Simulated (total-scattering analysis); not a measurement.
# Heating spinel NiAl₂O₄: energy and volume

448 atoms of spinel NiAl₂O₄ were heated step by step at zero pressure. The method: classical molecular dynamics, Morse and Coulomb pair potential with partial charges (Pedone, Malavasi, Menziani, Cormack and Segre, J. Phys. Chem. B 110, 11780 (2006)). Each point is an average over 5.2 ps; the energy holds the mean potential energy and 3/2 kT of motion. The run at 2120 K is left out, neither a sound crystal nor a full liquid.

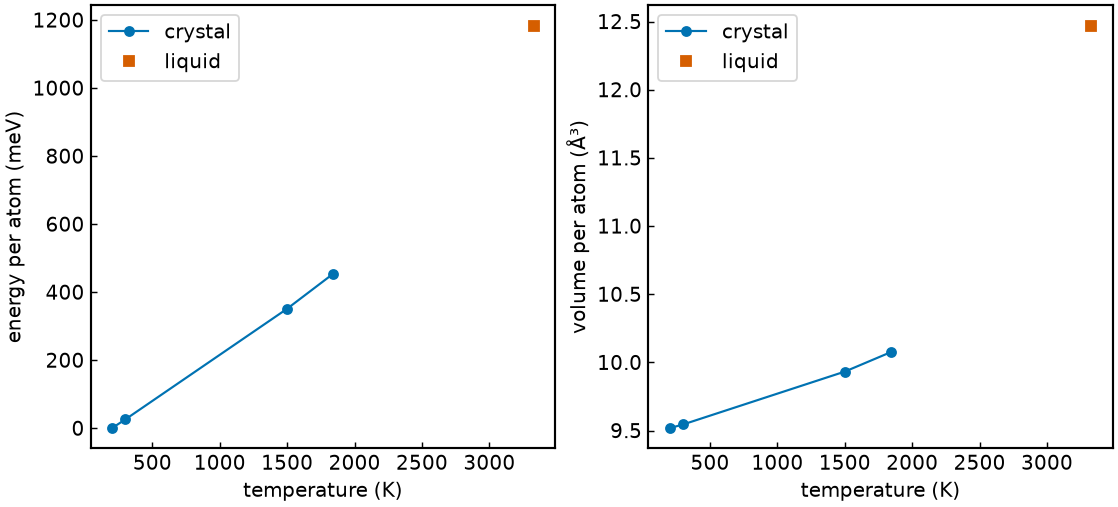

In the crystal the energy rises in a nearly straight line. Up to 1500 K its slope is 3.14 k per atom (k is Boltzmann's constant). Classical mechanics gives 3 k for atoms on harmonic springs, half in motion and half in the springs: the rule of Dulong and Petit. The small difference comes from forces that aren't quite harmonic. Quantum effects, which this run leaves out, would lower it at low temperature. The volume per atom grows with it. A straight line up to 1500 K means a linear expansion coefficient of 11 × 10⁻⁶ per K (a third of the relative slope of the volume). That is this potential's value, not a measured one. The crystal still holds at 1840 K, and the run at 3330 K is liquid. The melting point can't be read off from that: a small perfect crystal without a surface overheats, so it may even lie below 1840 K.

Unless a measurement is named, the values are calculated.

The run (LAMMPS, dynamics of 58137 steps in all, Al2NiO4, 448 atoms) took 86 s on 1 thread of AMD EPYC 9R45 (Zen 5), shared host.
